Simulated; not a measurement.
# SiH3O (doublet): trial inputs and their diagnosis at distance O1–H3 along a hydrogen transfer = 0.960 Å

3 inputs are run for SiH3O (doublet) as typed; the log has to tell whether the result can be used and what must change.

The runs use an electronic-structure code, Gaussian basis; the settings change from run to run.

8 further runs of the same task are left out: 1 for a mislabelled method, 7 that didn't finish.

### 1 What is computed

The geometry derives from fragments relaxed apart (PBE0/def2-TZVP) and kept rigid, so it is no stationary point. A hydrogen atom is moved between rigid fragments.

5 atoms, charge 0, spin multiplicity 2.

Atoms are counted from 1 here; the program's logs count them from 0.

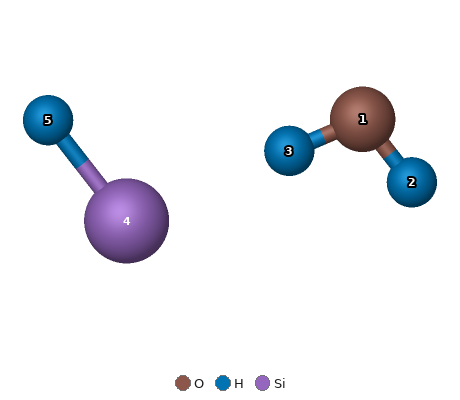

The structure; oxygen brown, hydrogen blue, silicon purple; atoms are numbered from 1 in the order of the file.

Geometry (Å):

```xyz
5
charge 0, multiplicity 2
O    -1.9320    0.0118    0.0000
H    -2.1813    0.9384    0.0000
H    -0.9725    0.0118    0.0000
Si    1.1580    0.0118    0.0000
H     1.5544   -1.4677    0.0000
```

### 2 Try 1

Input file in.yaml:

```yaml
crystal:
  periodic: [false, false, false]
  atoms:
    - {symbol: O, position_ang: [-1.932003, 0.011831, 0.000000]}
    - {symbol: H, position_ang: [-2.181312, 0.938406, 0.000000]}
    - {symbol: H, position_ang: [-0.972474, 0.011831, 0.000000]}
    - {symbol: Si, position_ang: [1.157997, 0.011831, 0.000000]}
    - {symbol: H, position_ang: [1.554432, -1.467683, 0.000000]}
basis:
  gaussian: {orbitals: STO-3G}
magnetization: {spin_polarized: false, initial_magnetization: 1}
correlation: {method: fic_nevpt4_sd, electrons: outside_noble_gas, active_space: {window: {electrons: 1, orbitals: 2}, states: [{multiplicity: 2, weights: [0.5, 1, 1, 1]}], root: 3}}
```

Started as:

```console
> dft run in.yaml --threads 1 --pin off --events-out ev --progress --plain --max-ram 2393MiB
```

What it wrote:

```text
Functional definition: HF
  name "HF"
  cite "Fock, Z. Phys. 61, 126 (1930) doi:10.1007/BF01340294"
  parent pbe
  exchange = exact_x
  correlation = 0
266 factors; integrals over basis functions are off by at most 3.7e-8 eV
mean field evaluation 1: about -9822.1233 eV, gradient 2.0e1 eV
mean field evaluation 2: about -9822.1644 eV, gradient 2.0e1 eV
mean field evaluation 4: about -9823.8102 eV, gradient 5.0e-1 eV
mean field evaluation 8: about -9823.8102 eV, gradient 1.5e-4 eV
mean field evaluation 16: about -9823.6874 eV, gradient 1.0e-6 eV
mean field evaluation 32: about -9823.7966 eV, gradient 2.6e-1 eV
mean field -9823.81020481 eV, -361.0183662092 hartree, gradient 1.0e-6 eV, S^2 0.750000; 6 other end points of the search recorded, 0 dependent functions left out
reference -9823.81020481 eV, -361.0183662092 hartree; 13, 12 occupied and 4, 5 virtual orbitals, 266 factors
Error: 4 states are sought, and the space of determinants holds 2 states of this symmetry and spin
```

Run time: 0.12 s. Hardware: 1 thread of Intel Xeon 6975P-C, shared host.

Diagnosis: The run stopped with an error. It says: «4 states are sought, and the space of determinants holds 2 states of this symmetry and spin». Cure: ask for fewer states or enlarge the space.

### 3 Try 2

Input file in.yaml:

```yaml
crystal:
  periodic: [false, false, false]
  atoms:
    - {symbol: O, position_ang: [-1.932003, 0.011831, 0.000000]}
    - {symbol: H, position_ang: [-2.181312, 0.938406, 0.000000]}
    - {symbol: H, position_ang: [-0.972474, 0.011831, 0.000000]}
    - {symbol: Si, position_ang: [1.157997, 0.011831, 0.000000]}
    - {symbol: H, position_ang: [1.554432, -1.467683, 0.000000]}
basis:
  gaussian: {orbitals: 6-31G, fitting: {mean_field: def2-universal-jkfit}}
magnetization: {spin_polarized: false, initial_magnetization: 1}
correlation: {active_space: {window: {electrons: 3, orbitals: 3}, states: [{multiplicity: 2, weights: [1, 1]}], root: 5}}
accuracy: high
```

The command is unchanged.

What it wrote:

```text
Error: the active space averages no state 5, counted from zero
```

Run time: 0.03 s. Hardware: 1 thread of Intel Xeon 6975P-C, shared host.

Diagnosis: The run was refused. The root asked for lies beyond the states averaged. Cure: average more states or name a lower root.

### 4 Try 3

Input file in.yaml:

```yaml
crystal:
  periodic: [false, false, false]
  atoms:
    - {symbol: O, position_ang: [-1.932003, 0.011831, 0.000000]}
    - {symbol: H, position_ang: [-2.181312, 0.938406, 0.000000]}
    - {symbol: H, position_ang: [-0.972474, 0.011831, 0.000000]}
    - {symbol: Si, position_ang: [1.157997, 0.011831, 0.000000]}
    - {symbol: H, position_ang: [1.554432, -1.467683, 0.000000]}
basis:
  gaussian: {orbitals: cc-pVDZ}
magnetization: {spin_polarized: false, initial_magnetization: 1}
correlation: {active_space: {window: {electrons: 3, orbitals: 3}, states: [{multiplicity: 2, weights: [-1, 1]}]}}
```

Launched as before.

What it wrote:

```text
Error: set 0 asks for 2 states and needs as many positive weights; it has [-1.0, 1.0]
```

Wall time 0.03 s (1 thread of Intel Xeon 6975P-C, shared host).

What is wrong: The run was refused. The list of states asked for (weights, spin or count) can't be met. To mend it, mend what the message names.

### 5 How the runs ended

```tsv
try	level	ended	cause	time
1	NEVPT4(SD)(1,2)/STO-3G	stopped by an error	4 states are sought, and the space of determinants holds 2 states of this symmetry and spin	0.12 s
2	CASSCF(3,3)/6-31G	refused	the root asked for lies beyond the states averaged	0.03 s
3	CASSCF(3,3)/cc-pVDZ	refused	the list of states asked for (weights, spin or count) can't be met	0.03 s
```

1 stopped by an error, 2 refused.
